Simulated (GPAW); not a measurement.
# Magnetic state of CrNiAs from several starts

A self-consistent run ends on one state, which hangs on the start. Several orders of CrNiAs are started in GPAW and their energies compared.

Calculated with GPAW 26.7.0; PBE; plane waves with GPAW's PAW setups, scalar-relativistic.

## 1. Starting point

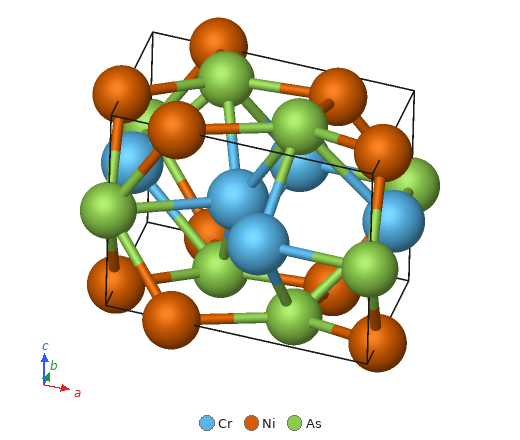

The starting structure, seen slightly off an axis (chromium blue, nickel orange, arsenic green). Some periodic images of atoms are drawn too.

## 2. Run 1 (ferro ++++++)

The parallel start comes first: it fits the smallest cell, keeps the most symmetry and shows whether parallel moments form.

order1.py

```python
import json
import numpy as np
from ase import Atoms
from ase.parallel import paropen, parprint
from gpaw import GPAW

atoms = Atoms(['Cr', 'Cr', 'Cr', 'Ni', 'Ni', 'Ni', 'As', 'As', 'As'],
    cell=[[6.102, 0.0, 0.0],
         [-3.051, 5.28448701, 0.0],
         [0.0, 0.0, 3.654]],
    scaled_positions=[[0.5729, 0.0, 0.5],
         [0.4271, 0.4271, 0.5],
         [0.0, 0.5729, 0.5],
         [0.2515, 0.0, 0.0],
         [0.7485, 0.7485, 0.0],
         [0.0, 0.2515, 0.0],
         [0.0, 0.0, 0.5],
         [0.33333333, 0.66666667, 0.0],
         [0.66666667, 0.33333333, 0.0]],
    pbc=True,
    magmoms=[2.5, 2.5, 2.5, 1.0, 1.0, 1.0, 0.0, 0.0, 0.0])
atoms.calc = GPAW(mode={'name': 'pw', 'ecut': 550},
    xc='PBE',
    kpts={'size': (8, 8, 8), 'gamma': True},
    occupations={'name': 'fermi-dirac', 'width': 0.05},
    convergence={'density': 1e-05, 'energy': 1e-05},
    maxiter=200,
    symmetry={'tolerance': 1e-4},
    txt='order1.txt')
e = atoms.get_potential_energy(force_consistent=True)
res = {'free_energy': e, 'energy_sigma0': atoms.get_potential_energy(), 'fermi_energy': atoms.calc.get_fermi_level()}
res['moments'] = atoms.get_magnetic_moments().tolist()
res['total'] = atoms.get_magnetic_moment()
parprint('site moments (muB):', np.round(res['moments'], 3))
parprint(f"total moment: {res['total']:.3f} muB")
parprint(f'free energy: {e:.6f} eV')
atoms.calc.write('order1.gpw')
with paropen('results.json', 'w') as f:
    json.dump(res, f)
```

Run with:

```
$ OMP_NUM_THREADS=1 mpirun -n 8 gpaw python order1.py > order1.log
```

The program printed:

```text
site moments (muB): [ 2.732  2.732  2.732  0.014  0.014  0.014 -0.068 -0.093 -0.093]
total moment: 8.765 muB
free energy: -65.864255 eV

--- order1.txt ---
Input parameters:
  mode=PW(ecut=550),
  convergence={'density': 1e-05, 'energy': 1e-05},
  kpts=MonkhorstPack(size=(8, 8, 8), gamma=True),
  maxiter=200,
  occupations=Occupations(name='fermi-dirac', width=0.05),
  symmetry=Symmetry(tolerance=0.0001),
  xc=XC(name='PBE')

Diagonalizing LCAO Hamiltonian
Converting LCAO to pw mode

         Cr
                Cr
            AsAs    Cr
                    As
           Ni  Ni

Atoms  # Å, Bohr magnetons
|   | symbol |         x |        y |        z |    initial magnetic moments |
|---|--------|-----------|----------|----------|-----------------------------|
| 0 |     Cr |  3.495836 | 0.000000 | 1.827000 | ( 0.0000,  0.0000,  2.5000) |
| 1 |     Cr |  1.303082 | 2.257004 | 1.827000 | ( 0.0000,  0.0000,  2.5000) |
| 2 |     Cr | -1.747918 | 3.027483 | 1.827000 | ( 0.0000,  0.0000,  2.5000) |
| 3 |     Ni |  1.534653 | 0.000000 | 0.000000 | ( 0.0000,  0.0000,  1.0000) |
| 4 |     Ni |  2.283674 | 3.955439 | 0.000000 | ( 0.0000,  0.0000,  1.0000) |
| 5 |     Ni | -0.767327 | 1.329048 | 0.000000 | ( 0.0000,  0.0000,  1.0000) |
| 6 |     As |  0.000000 | 0.000000 | 1.827000 | ( 0.0000,  0.0000,  0.0000) |
| 7 |     As | -0.000000 | 3.522991 | 0.000000 | ( 0.0000,  0.0000,  0.0000) |
| 8 |     As |  3.051000 | 1.761496 | 0.000000 | ( 0.0000,  0.0000,  0.0000) |

Unit cell  # Å
| periodic |         x |        y |        z |  lengths |     angles |
|----------|-----------|----------|----------|----------|------------|
|      yes |  6.102000 | 0.000000 | 0.000000 | 6.102000 |  90.000000 |
|      yes | -3.051000 | 5.284487 | 0.000000 | 6.102000 |  90.000000 |
|      yes |  0.000000 | 0.000000 | 3.654000 | 3.654000 | 120.000000 |

Number of symmetries: 12

BZ-sampling:
  Number of BZ points: 512
  Number of IBZ points: 50

  Monkhorst-Pack size: [8, 8, 8]
  Monkhorst-Pack shift: [0.0625, 0.0625, 0.0625]

K-points  # in reciprocal-cell coordinates
|     |                                coordinates |     weight |
|-----|--------------------------------------------|------------|
|   0 | (  0.00000000,   0.00000000,   0.00000000) | 0.00195312 |
|   1 | (  0.00000000,   0.00000000,   0.12500000) | 0.00390625 |
|   2 | (  0.00000000,   0.00000000,   0.25000000) | 0.00390625 |
|   3 | (  0.00000000,   0.00000000,   0.37500000) | 0.00390625 |
|   4 | (  0.00000000,   0.00000000,   0.50000000) | 0.00195312 |
|   5 | (  0.12500000,   0.00000000,   0.00000000) | 0.01171875 |
|   6 | (  0.12500000,   0.00000000,   0.12500000) | 0.02343750 |
|   7 | (  0.12500000,   0.00000000,   0.25000000) | 0.02343750 |
|   8 | (  0.12500000,   0.00000000,   0.37500000) | 0.02343750 |
|   9 | (  0.12500000,   0.00000000,   0.50000000) | 0.01171875 |
| ... |                                            |            |
|  49 | (  0.50000000,   0.50000000,   0.50000000) | 0.00585938 |

Plane wave coefficients: 3476
Cutoff: 550.0 eV

Spin-components: 2 (collinear spins)
Bands:           59
Projectors:      51
Spin-degeneracy: 1
Datatype:        complex128

Parallelization:
  kpt:    8
  domain: 1
  band:   1

Density:
  Valence electrons: 81.0
  Components: 2
  Grid points: [35 35 20]
  Charge: 0.0  # |e|

Potential:
  Grid points: [35 35 20]

species:
  Cr:
    name:    Chromium
    Z:       24.0
    valence: 6
    core:    18
    charge:  0.0  # [|e|]
    compensation charges:
      type: gauss
      rc: 0.35  # [Å]
      lmax: 2
    cutoffs:
      filter: 2.14  # [Å]
      core: 3.04  # [Å]
    projectors
    | kind |    occ | energy [eV] | rcut [Å] |
    |------|--------|-------------|----------|
    |   4s |  1.000 |      -4.007 |    1.164 |
    |   4p |  0.000 |      -0.989 |    1.217 |
    |   3d |  5.000 |      -2.913 |    1.111 |
    |    s |        |      23.205 |    1.164 |
    |    p |        |      26.223 |    1.217 |
    |    d |        |      24.299 |    1.111 |

    Using partial waves for Cr as LCAO basis

  Ni:
    name:    Nickel
    Z:       28.0
    valence: 16
    core:    12
    charge:  0.0  # [|e|]
    compensation charges:
      type: gauss
      rc: 0.36  # [Å]
      lmax: 2
    cutoffs:
      filter: 2.14  # [Å]
      core: 1.98  # [Å]
    projectors
    | kind |    occ | energy [eV] | rcut [Å] |
    |------|--------|-------------|----------|
    |   4s |  2.000 |      -5.642 |    1.164 |
    |   3p |  6.000 |     -71.394 |    1.207 |
    |   4p |  0.000 |      -1.226 |    1.207 |
    |   3d |  8.000 |      -8.875 |    1.138 |
    |    s |        |      21.570 |    1.164 |
    |    d |        |      18.337 |    1.138 |

    Using partial waves for Ni as LCAO basis

  As:
    name:    Arsenic
    Z:       33.0
    valence: 5
    core:    28
    charge:  0.0  # [|e|]
    compensation charges:
      type: gauss
      rc: 0.33  # [Å]
      lmax: 2
    cutoffs:
      filter: 1.87  # [Å]
      core: 2.96  # [Å]
    projectors
    | kind |    occ | energy [eV] | rcut [Å] |
    |------|--------|-------------|----------|
    |   4s |  2.000 |     -14.487 |    1.058 |
    |   4p |  3.000 |      -5.196 |    1.058 |
    |    s |        |      12.725 |    1.058 |
    |    p |        |      22.016 |    1.058 |
    |    d |        |       0.000 |    1.058 |

    Using partial waves for As as LCAO basis

Reference energy: -394360.048491  # eV

eigensolver:
  PPCG
  Converge bands: occupied
  niter=2

density mixing:
  MSR1-Mixer
  Pratt-step length: 0.05
  Maximum mixing coefficient: 0.75
  Old densities: 10
  SVD Regularization: 0.005
  Good broyden scale: 1.0
  Trust region scale: 1.0
  Backstep threshold: 4.0
  History deletion threshold: 6.0
  Fourier metric: weight=20.0, sigma=0.015

occupation numbers:
  Fermi-Dirac:
    width: 0.0500  # eV

poisson solver:
  ecut: 4400.0  # eV

xc functional:
  name: PBE with 2 nearest neighbor stencil

convergence criteria:
- Maximum integral of absolute [dens]ity change: 1e-05 electrons / valence electron
- Maximum [total energy] change in last 3 cyles: 1e-05 eV / valence electron
- Maximum integral of absolute [eigenst]ate change: 4e-08 eV^2 / valence electron
maximum number of iterations: 200

SCF iterations
|iter     |      energy | eigst |  dens |  magmom |
|---------|-------------|-------|-------|---------|
|iter:   1|       0s |  -65.903008 | +0.57 |       | +10.4657|
|iter:   2|       6s |  -65.387026 | -0.99 | -0.88 | +10.3316|
|iter:   3|      12s |  -66.380618 | -0.98 | -0.96 |  +9.6047|
|iter:   4|      17s |  -65.202166 | -1.41 | -1.01 |  +9.2569|
|iter:   5|      23s |  -65.518749 | -1.77 | -1.21 |  +8.4672|
|iter:   6|      29s |  -65.758080 | -2.07 | -1.46 |  +7.8826|
|iter:   7|      35s |  -65.845836 | -2.29 | -1.77 |  +8.1097|
|iter:   8|      41s |  -65.837710 | -2.88 | -1.85 |  +8.4513|
|iter:   9|      46s |  -65.841940 | -3.53 | -2.42 |  +8.6769|
|iter:  10|      52s |  -65.842473 | -3.80 | -2.86 |  +8.7348|
|iter:  11|      58s |  -65.842580c| -4.19 | -3.20 |  +8.7477|
|iter:  12|      64s |  -65.842666c| -4.71 | -3.46 |  +8.7641|
|iter:  13|      70s |  -65.842694c| -5.11 | -4.07 |  +8.7652|
|iter:  14|      75s |  -65.842698c| -5.45 | -4.49 |  +8.7651|
|iter:  15|      81s |  -65.842701c| -5.77 | -4.82 |  +8.7649|
|iter:  16|      87s |  -65.842701c| -6.09 | -4.93 |  +8.7647|
|iter:  17|      93s |  -65.842701c| -6.37 | -5.43c|  +8.7646|
|iter:  18|      99s |  -65.842701c| -6.64 | -5.78c|  +8.7646|
|iter:  19|     105s |  -65.842701c| -6.90 | -5.99c|  +8.7646|
|iter:  20|     110s |  -65.842701c| -7.12 | -6.29c|  +8.7646|
|iter:  21|     115s |  -65.842701c| -7.33 | -6.03c|  +8.7646|
|iter:  22|     119s |  -65.842701c| -7.52c| -6.31c|  +8.7646|

Converged in 22 steps
Energy contributions relative to reference atoms: (reference = -394360.048491)

Energy contributions:
  Kinetic:          60.360845
  Coulomb:         -53.614157
  Zero:              0.568481
  External:          0.000000
  Xc:              -73.136315
  Entropy:          -0.043109
  Spinorbit:         0.000000
  ----------------------------
  Free energy:     -65.864255
  Extrapolated:    -65.842701

dipole moment: (-23.556848, -40.801658, -46.244981)  # |e|*Ang

Total magnetic moment: (0.000000, 0.000000, 8.764588)

Local magnetic moments
|        x |        y |         z |
|----------|----------|-----------|
| 0.000000 | 0.000000 |  2.731885 |  # Cr   0
| 0.000000 | 0.000000 |  2.731885 |  # Cr   1
| 0.000000 | 0.000000 |  2.731885 |  # Cr   2
| 0.000000 | 0.000000 |  0.014149 |  # Ni   3
| 0.000000 | 0.000000 |  0.014149 |  # Ni   4
| 0.000000 | 0.000000 |  0.014149 |  # Ni   5
| 0.000000 | 0.000000 | -0.068214 |  # As   6
| 0.000000 | 0.000000 | -0.092836 |  # As   7
| 0.000000 | 0.000000 | -0.092836 |  # As   8

Fermi level: 10.299
Eigenvalues  # (at kpt = [0.000, 0.000, 0.000])
| band index |      eig [eV] | occ [0-1] |      eig [eV] | occ [0-1] |
|------------|---------------|-----------|---------------|-----------|
|          0 |       -53.725 |     1.000 |       -53.680 |     1.000 |
|        ... |               |           |               |           |
|         33 |         8.792 |     1.000 |         9.729 |     1.000 |
|         34 |         8.988 |     1.000 |        10.291 |     0.541 |
|         35 |         8.988 |     1.000 |        10.291 |     0.541 |
|         36 |         9.005 |     1.000 |        10.749 |     0.000 |
|         37 |         9.165 |     1.000 |        10.749 |     0.000 |
|         38 |         9.245 |     1.000 |        10.939 |     0.000 |
|         39 |         9.245 |     1.000 |        10.940 |     0.000 |
|         40 |         9.587 |     1.000 |        11.675 |     0.000 |
|         41 |         9.635 |     1.000 |        11.798 |     0.000 |
|         42 |         9.698 |     1.000 |        11.798 |     0.000 |
|         43 |         9.698 |     1.000 |        11.853 |     0.000 |
|         44 |         9.915 |     1.000 |        12.278 |     0.000 |
|         45 |        10.318 |     0.404 |        12.698 |     0.000 |
|         46 |        10.318 |     0.404 |        12.698 |     0.000 |
|         47 |        12.545 |     0.000 |        12.798 |     0.000 |
|        ... |               |           |               |           |
|         58 |        18.623 |     0.000 |        19.401 |     0.000 |

No gap
No difference between direct/indirect transitions
```

Wall time 2.2 min (8 MPI ranks of Arm Neoverse V1, shared host); peak memory 2.2 GiB.

Spin moment in the augmentation sphere by atom:

```tsv
atom	spin moment in the augmentation sphere (μB)
Cr1	2.73
Cr2	2.73
Cr3	2.73
Ni4	0.01
Ni5	0.01
Ni6	0.01
As7	-0.07
As8	-0.09
As9	-0.09
```

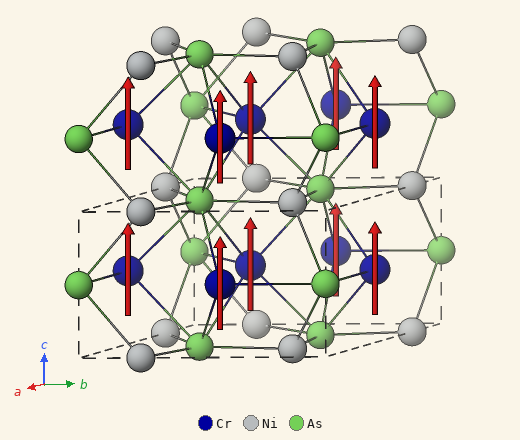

Spin moment in the augmentation sphere as arrows, the longest 2.73 μB. Up and down stand for the sign. Arrows give size and sign along the axis of quantisation, drawn up and down the page. 1×1×2 cells are drawn. Some periodic images of atoms are drawn too.

This step gave:

```
magnetization : 8.765 μB
final state   : ferromagnetic
```

The moments seeded on 3 Ni atoms fell under 0.15 μB.

After 22 cycles the largest moment stands at 2.73 μB.

(Continued in part 2 of 2.)

[Logs and program files are shortened in this print: banners, set-up blocks, solver, clock and traceback lines can be left out without a mark of their own.]

[Logs are printed without paths, hosts, clocks, repeated set-up lines and the standing remarks that a program may print on its own settings, such as how far it seeks lower states.]

[Hosts, paths, dates, database ids (printed as entryN), source tags and the programs' standing remarks are cut or masked in the printed files.]

[Where a cell is said to come from a database of computed structures, the database is the Materials Project.]
